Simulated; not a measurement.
# Bands by layer and vacuum level of the (210) face of CsCl-type SnSb (slab Sn6Sb5), part 3 of 4

How far below the vacuum do the levels of the (210) face of CsCl-type SnSb (slab Sn6Sb5) lie, and where along the normal do they sit?

DFT, PBEsol, plane-wave PAW, default files, scalar-relativistic (the session's first sound run).

So far, work function, upper face (eV): step 3 (relaxation) 4.01; step 4 (bands by layer) 3.99.

**5. With spin–orbit coupling**

This step: DFT, PBEsol, plane-wave PAW, default files, with spin-orbit coupling.

Spin–orbit coupling splits and shifts levels of heavy atoms, so the bands are solved again with spinors.

Input file input.yaml:

```yaml
crystal:
  lattice:
    - [3.502, 0.0, 0.0]
    - [0.0, 7.8307100572, 0.0]
    - [0.0, 0.0, 20.8307100572]
  atoms:
    - { symbol: Sn, position: [0.5, 0.0983711621, 0.7196295555] }
    - { symbol: Sb, position: [1.0, 0.7912642244, 0.671949304] }
    - { symbol: Sn, position: [0.5, 0.4676392791, 0.6304255495] }
    - { symbol: Sb, position: [1.0, 0.1300526824, 0.5987498423] }
    - { symbol: Sn, position: [0.5, 0.816878058, 0.537592142] }
    - { symbol: Sb, position: [1.0, 0.516878058, 0.5] }
    - { symbol: Sn, position: [0.5, 0.216878058, 0.462407858] }
    - { symbol: Sb, position: [1.0, 0.9037034336, 0.4012501577] }
    - { symbol: Sn, position: [0.5, 0.5661168369, 0.3695744505] }
    - { symbol: Sb, position: [1.0, 0.2424918916, 0.328050696] }
    - { symbol: Sn, position: [0.5, -0.0646150461, 0.2803704445] }
kpoints:
  mp_grid: { grid: [10, 6, 1] }
  band_path:
    path:
      - [0.5, 0.0, 0.0]
      - [0.0, 0.0, 0.0]
      - [0.0, 0.5, 0.0]
      - [0.5, 0.5, 0.0]
      - [0.5, 0.0, 0.0]
    npoints: 15
scf:
  occupations: { method: fermi_dirac, width: 0.05 }
  n_extra_bands: 38
hamiltonian:
  xc: pbesol
  pseudopotentials: { kind: paw_fr }
output:
  forces: true
  write_potential: true
  volumetric_format: []
  fatbands: true
magnetization:
  noncollinear: true
  spin_orbit: true
```

The run is started by

```
> dft run input.yaml --threads 4 --pin off --max-ram 14336MiB --backend cpu --events-out ev --progress --plain --runs-dir out
```

Numbers of over 12 decimals in the logs are rounded to 6 here.

Output:

```text
[...]
non-collinear run that drives no moment, with spin-orbit: no starting moment large enough to seed its density (crystal.atoms[].spin), no starting occupations that ask for one, no magnetisation constraint and no magnetic field, so the semilocal B_xc is pinned to zero
Crystal: 11 atoms, lattice volume = 571.244 Å³
Basis set: ecut = 420 eV, 11117 PW (Γ), exchange–correlation on 48×108×288 points (8 copies of the dense FFT grid, shifted against one another)
Bands: 197, of which v1, the nominal top of the filled ones, is band 159 counted from 1 (158 counted from 0)
Symmetry: 4 space group operations + 4 with time reversal
[...]
k-points: 24 of 60
Projection manifold: j_resolved (fully-relativistic pseudo-atomic orbitals)
[...]
SCF iter   1: F=—  HF=-67761.209606 eV  |F-HF|=—  |Δ(HF+E_count)|=         —  Δρ=8.55e-3  dr2=2.19e0  dr2_m=0.00e0 (ungated)  ethr=1.35e-3  |M|=0.00e0 ∫|m|=0.00e0 μB  |m|>n=0.0e0 m-floor=0.0e0 τ_xc=0.0e0  β_m=1.00  ⟨swp⟩=5.5  Hψ=29024  notcnv=0  defer=9
[...]
spin=Noncollinear: LDOS preconditioning applied to the charge; magnetization (m_x, m_y, m_z) channels mix plain (no charge-response kernel on spin).
SCF iter   2: F=—  HF=-67760.864145 eV  |F-HF|=—  |Δ(HF+E_count)|=   3.45e-1  Δρ=4.83e-3  dr2=1.32e-1  dr2_m=0.00e0 (ungated)  ethr=1.35e-3  |M|=0.00e0 ∫|m|=0.00e0 μB  |m|>n=0.0e0 m-floor=0.0e0 τ_xc=0.0e0  β_m=0.93  ⟨swp⟩=4.8  Hψ=11614  notcnv=0  defer=343
[...]
SCF iter   9: F=-67760.830131 eV  HF=-67760.830131 eV  |F-HF|=5.53e-10  |Δ(HF+E_count)|=   2.60e-8  Δρ=8.03e-7  dr2=4.35e-9  dr2_m=0.00e0 (ungated)  ethr=6.29e-11  |M|=0.00e0 ∫|m|=0.00e0 μB  |m|>n=0.0e0 m-floor=0.0e0 τ_xc=0.0e0  ⟨swp⟩=10.6  Hψ=30481  notcnv=0
SCF 1 converged in 9 iterations: F = -67760.830131 eV  dr2 = 4.35e-9
[...]
SCF converged after 9 iterations
Magnetization: |M| = 0.0000 μB,  M = (+0.0000, +0.0000, +0.0000) μB
Absolute magnetization: 0.0000 μB (∫|m|)
  site 0: m = (+0.0000, +0.0000, +0.0000) μB, |m| = 0.0000 μB  (R = 1.27 Å)
  site 1: m = (+0.0000, +0.0000, +0.0000) μB, |m| = 0.0000 μB  (R = 1.26 Å)
  site 2: m = (+0.0000, +0.0000, +0.0000) μB, |m| = 0.0000 μB  (R = 1.32 Å)
  site 3: m = (+0.0000, +0.0000, +0.0000) μB, |m| = 0.0000 μB  (R = 1.26 Å)
  site 4: m = (+0.0000, +0.0000, +0.0000) μB, |m| = 0.0000 μB  (R = 1.25 Å)
  site 5: m = (+0.0000, +0.0000, +0.0000) μB, |m| = 0.0000 μB  (R = 1.25 Å)
  site 6: m = (+0.0000, +0.0000, +0.0000) μB, |m| = 0.0000 μB  (R = 1.25 Å)
  site 7: m = (+0.0000, +0.0000, +0.0000) μB, |m| = 0.0000 μB  (R = 1.26 Å)
  site 8: m = (+0.0000, +0.0000, +0.0000) μB, |m| = 0.0000 μB  (R = 1.32 Å)
  site 9: m = (+0.0000, +0.0000, +0.0000) μB, |m| = 0.0000 μB  (R = 1.26 Å)
  site 10: m = (+0.0000, +0.0000, +0.0000) μB, |m| = 0.0000 μB  (R = 1.27 Å)
Free energy (F): -67760.830131 eV
[...]
Internal energy: -67760.780656 eV  (E = F + TS)
E sigma→0 (E₀):  -67760.805393 eV
Entropy (-TS):   -0.049475 eV (-4.498 meV/atom)
Fermi energy:    3.899435 eV
[...]
--- Forces (eV/Å), atoms counted from 1 ---
  atom   1  Sn    -0.00000000    -0.02485854    -0.10646099
  atom   2  Sb     0.00000000    -0.02506593     0.03361128
  atom   3  Sn     0.00000000    -0.01839716     0.03563120
  atom   4  Sb     0.00000000     0.11719850     0.08130837
  atom   5  Sn     0.00000000     0.28433283     0.25725669
  atom   6  Sb     0.00000000     0.00000000     0.00000000
  atom   7  Sn    -0.00000000    -0.28433283    -0.25725669
  atom   8  Sb    -0.00000000    -0.11719850    -0.08130837
  atom   9  Sn    -0.00000000     0.01839716    -0.03563120
  atom  10  Sb    -0.00000000     0.02506593    -0.03361128
  atom  11  Sn     0.00000000     0.02485854     0.10646099
  max |Σ_I F_I| component: 4.16e-17 eV/Å
--- Band table (eV; the first three rows and the last of 24) ---
  k-point 0: bands = [... 155 lower, 4.3467, 4.5039, 4.5039, 4.9718, 4.9718, 5.1355, 5.1355, 5.3802, ... 34 higher]
  k-point 1: bands = [... 155 lower, 4.4954, 4.5397, 4.5397, 5.0447, 5.0447, 5.1406, 5.1406, 5.3515, ... 34 higher]
  k-point 2: bands = [... 155 lower, 4.6236, 4.7450, 4.7450, 4.9731, 4.9731, 5.2861, 5.2861, 5.8102, ... 34 higher]
  k-point 23: bands = [... 155 lower, 2.1816, 2.3088, 2.3088, 2.9648, 2.9648, 3.0990, 3.0990, 3.2680, ... 34 higher]
```

Wall time 36 min (4 threads of Arm Neoverse V1, shared host); peak memory 9.1 GiB.

This step gave:

- free energy: -67760.8301 eV
- energy at zero smearing: -67760.8054 eV
- smearing term TS: 0.04947 eV
- Fermi energy: 3.899 eV
- work function, upper face: 3.987 eV
- work function, lower face: 3.987 eV

Electronic bands along the path, in eV, zero at the Fermi level; # counts the bands kept:

```
point    #19    #20    #29    #30    #31    #32    #33    #34
    X  -1.85  -1.85  -0.21  -0.21  -0.11  -0.11   0.61   0.61
    Γ  -0.22  -0.22   1.24   1.24   1.48   1.48   1.82   1.82
    Y   0.41   0.41   1.26   1.26   1.80   1.80   1.92   1.92
    S  -1.98  -1.98  -0.80  -0.80  -0.63  -0.63  -0.47  -0.47
    X  -1.85  -1.85  -0.21  -0.21  -0.11  -0.11   0.61   0.61
```

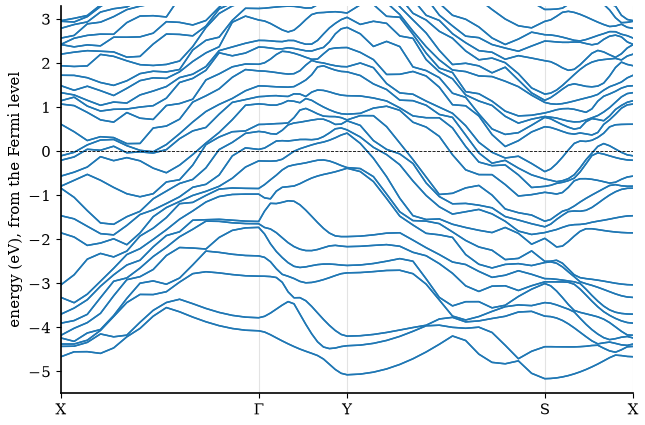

Electronic bands along the path.

The two runs compared:

```csv
quantity,this run,base run,difference
"work function, upper face (eV)",3.9873,3.9921,-0.00480
"work function, lower face (eV)",3.9873,3.9921,-0.00480
```

Of the bands kept, 16 cross the Fermi level on this path (spinor bands, one electron each).

**6. Before relaxation**

This step: DFT, PBEsol, plane-wave PAW, default files, scalar-relativistic.

The unrelaxed cell shows how much of the result comes from relaxation.

Input file input.yaml:

```yaml
crystal:
  lattice:
    - [3.502, 0.0, 0.0]
    - [0.0, 7.8307100572, 0.0]
    - [0.0, 0.0, 20.8307100572]
  atoms:
    - { symbol: Sn, position: [0.5, 0.016878058, 0.687960709] }
    - { symbol: Sb, position: [1.0, 0.716878058, 0.650368567] }
    - { symbol: Sn, position: [0.5, 0.416878058, 0.612776425] }
    - { symbol: Sb, position: [1.0, 0.116878058, 0.575184284] }
    - { symbol: Sn, position: [0.5, 0.816878058, 0.537592142] }
    - { symbol: Sb, position: [1.0, 0.516878058, 0.5] }
    - { symbol: Sn, position: [0.5, 0.216878058, 0.462407858] }
    - { symbol: Sb, position: [1.0, 0.916878058, 0.424815716] }
    - { symbol: Sn, position: [0.5, 0.616878058, 0.387223575] }
    - { symbol: Sb, position: [1.0, 0.316878058, 0.349631433] }
    - { symbol: Sn, position: [0.5, 0.016878058, 0.312039291] }
kpoints:
  mp_grid: { grid: [10, 6, 1] }
scf:
  occupations: { method: fermi_dirac, width: 0.05 }
  n_extra_bands: 17
hamiltonian:
  xc: pbesol
  pseudopotentials: { kind: paw }
output:
  forces: true
  write_potential: true
  volumetric_format: []
  dos:
    projected: true
    de: 0.05
    e_range: [-30, 12]
    method: { smearing: { sigma: 0.15, scheme: gaussian } }
  eigenstates:
    kpoints:
      - [0.5, 0.0, 0.0]
      - [0.45833333, 0.0, 0.0]
      - [0.41666667, 0.0, 0.0]
      - [0.375, 0.0, 0.0]
      - [0.33333333, 0.0, 0.0]
      - [0.29166667, 0.0, 0.0]
      # [... 28 more points ...]
      - [0.5, 0.16666667, 0.0]
      - [0.5, 0.08333333, 0.0]
    e_range: [-8.0, 4.0]
    unfold:
      supercell_matrix: [[1, 0, 0], [0, 1, 0], [0, 0, 1]]
      layers:
        axis: 3
        edges: [0.120015, 0.434214, 0.434314, 0.565685, 0.565785, 0.879984]
```

Output:

```text
[...]
Crystal: 11 atoms, lattice volume = 571.244 Å³
Basis set: ecut = 420 eV, 11117 PW (Γ), exchange–correlation on 48×108×288 points (8 copies of the dense FFT grid, shifted against one another)
Bands: 97, of which v1, the nominal top of the filled ones, is band 80 counted from 1 (79 counted from 0)
Symmetry: 4 space group operations
[...]
k-points: 24 of 60
[...]
SCF iter   1: F=—  HF=-67735.134291 eV  |F-HF|=—  |Δ(HF+E_count)|=         —  Δρ=2.36e-3  dr2=9.41e-2  ethr=1.77e-3  ⟨swp⟩=9.4  Hψ=10981  notcnv=0  defer=29
[...]
SCF iter   8: F=-67735.110132 eV  HF=-67735.110132 eV  |F-HF|=6.52e-9  |Δ(HF+E_count)|=   1.37e-9  Δρ=1.12e-6  dr2=7.68e-9  ethr=6.29e-11  ⟨swp⟩=22.4  Hψ=20312  notcnv=0
SCF 1 converged in 8 iterations: F = -67735.110132 eV  dr2 = 7.68e-9
[...]
SCF converged after 8 iterations
Free energy (F): -67735.110132 eV
[...]
Internal energy: -67735.052081 eV  (E = F + TS)
E sigma→0 (E₀):  -67735.081106 eV
Entropy (-TS):   -0.058051 eV (-5.277 meV/atom)
Fermi energy:    3.782020 eV
[...]
--- Forces (eV/Å), atoms counted from 1 ---
  atom   1  Sn     0.00000000     0.38378559     0.58139375
  atom   2  Sb     0.00000000    -0.02744934     0.85539447
  atom   3  Sn     0.00000000    -0.02249881     0.81169649
  atom   4  Sb     0.00000000    -0.08200264     1.00931332
  atom   5  Sn     0.00000000    -0.19932536     0.46744234
  atom   6  Sb     0.00000000     0.00000000     0.00000000
  atom   7  Sn    -0.00000000     0.19932536    -0.46744234
  atom   8  Sb    -0.00000000     0.08200264    -1.00931332
  atom   9  Sn    -0.00000000     0.02249881    -0.81169649
  atom  10  Sb    -0.00000000     0.02744934    -0.85539447
  atom  11  Sn    -0.00000000    -0.38378559    -0.58139375
  max |Σ_I F_I| component: 1.11e-16 eV/Å
--- Band table (eV; the first three rows and the last of 24) ---
  k-point 0: bands = [... 76 lower, 3.9430, 4.1315, 4.8295, 4.9705, 5.2660, 5.4134, 5.4797, 6.2134, ... 13 higher]
  k-point 1: bands = [... 76 lower, 3.8701, 4.0059, 4.4435, 5.2717, 5.3539, 5.4415, 5.6327, 5.6486, ... 13 higher]
  k-point 2: bands = [... 76 lower, 4.0329, 4.2185, 4.5906, 4.9792, 5.0226, 5.3889, 5.8681, 5.9696, ... 13 higher]
  k-point 23: bands = [... 76 lower, 1.6647, 1.7035, 2.0848, 2.6147, 3.1762, 3.3857, 3.8408, 4.1048, ... 13 higher]
```

Run time: 64 s. Hardware: 4 threads; peak memory 2.3 GiB; 4.2 min of CPU time.

Numbers from this step:

```
free energy                                    : -67735.1101 eV
energy at zero smearing                        : -67735.0811 eV
smearing term TS                               : 0.05805 eV
Fermi energy                                   : 3.782 eV
share of occupied states in no projected shell : 0.0041 of the occupied states in the window
DOS at the Fermi level                         : 7.091 states/eV/cell
work function, upper face                      : 4.155 eV
work function, lower face                      : 4.155 eV
```

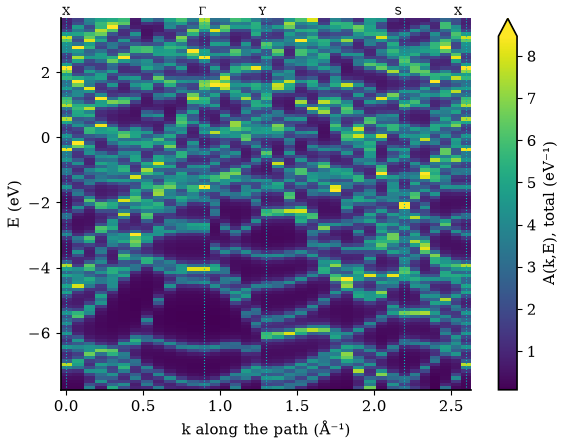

A(k,E), total over k along the path and E. Zero: Fermi level.

Peaks of A(k,E) at the labelled points: for each region the eleven nearest the zero at most, each over 6 % of that point's highest, and the highest may be left out; weight and spread sum the levels within three half widths or 0.3 eV, so near peaks share levels. Peaks of the spectral function, the first 40 of 132 rows:

| point | weight on | E (eV) | A (1/eV) | weight near the peak | rms spread of levels (eV) |
| --- | --- | --- | --- | --- | --- |
| X | total | -1.54 | 4.255 | 1 | 0 |
| X | total | -1.06 | 4.459 | 1 | 0 |
| X | total | -0.66 | 4.876 | 2 | 0.145 |
| X | total | -0.36 | 8.486 | 2 | 0.01 |
| X | total | 0.02 | 4.718 | 1 | 0 |
| X | total | 0.54 | 8.425 | 2 | 0.002 |
| X | total | 1.02 | 7.787 | 3 | 0.098 |
| X | total | 1.2 | 5.81 | 3 | 0.098 |
| X | total | 1.54 | 5.053 | 2 | 0.14 |
| X | total | 1.82 | 5.632 | 3 | 0.193 |
| X | total | 2.14 | 8.944 | 3 | 0.071 |
| X | top | -1.54 | 1.685 | 0.4 | 0 |
| X | top | -1.06 | 1.467 | 0.323 | 0 |
| X | top | -0.66 | 1.859 | 0.747 | 0.145 |
| X | top | -0.36 | 3.097 | 0.732 | 0.01 |
| X | top | 0.02 | 1.517 | 0.317 | 0 |
| X | top | 0.54 | 2.526 | 0.594 | 0.002 |
| X | top | 1 | 2.344 | 0.861 | 0.098 |
| X | top | 1.2 | 1.614 | 0.861 | 0.098 |
| X | top | 1.54 | 1.939 | 0.813 | 0.14 |
| X | top | 1.82 | 2.303 | 1.218 | 0.191 |
| X | top | 2.02 | 2.778 | 1.598 | 0.14 |
| X | middle | -1.54 | 0.883 | 0.2 | 0 |
| X | middle | -1.06 | 1.524 | 0.353 | 0 |
| X | middle | -0.66 | 1.156 | 0.506 | 0.144 |
| X | middle | -0.36 | 2.287 | 0.534 | 0.01 |
| X | middle | 0.02 | 1.68 | 0.364 | 0 |
| X | middle | 0.52 | 3.38 | 0.812 | 0.002 |
| X | middle | 1.04 | 3.214 | 1.277 | 0.095 |
| X | middle | 1.2 | 2.578 | 1.277 | 0.095 |
| X | middle | 1.52 | 1.176 | 0.373 | 0.139 |
| X | middle | 1.82 | 1.021 | 0.563 | 0.201 |
| X | middle | 2.14 | 2.007 | 0.644 | 0.068 |
| Γ | total | -1.9 | 4.527 | 1 | 0 |
| Γ | total | -1.54 | 8.495 | 2 | 0.001 |
| Γ | total | -1.2 | 4.849 | 2 | 0.142 |
| Γ | total | -0.92 | 4.621 | 2 | 0.142 |
| Γ | total | -0.46 | 4.335 | 1 | 0 |
| Γ | total | 0.16 | 4.837 | 2 | 0.094 |
| Γ | total | 0.34 | 4.847 | 2 | 0.094 |

(Part 3 of 4 ends here.)

[Logs are printed without paths, hosts, clocks, repeated set-up lines and the standing remarks that a program may print on its own settings, such as how far it seeks lower states.]

[Hosts, paths, dates, database ids (printed as entryN), source tags and the programs' standing remarks are cut or masked in the printed files.]

[Maps of the electrostatic potential energy from the program leave out the sawtooth potential of an applied field or a dipole correction, so their vacuum need not be flat; work functions include it.]
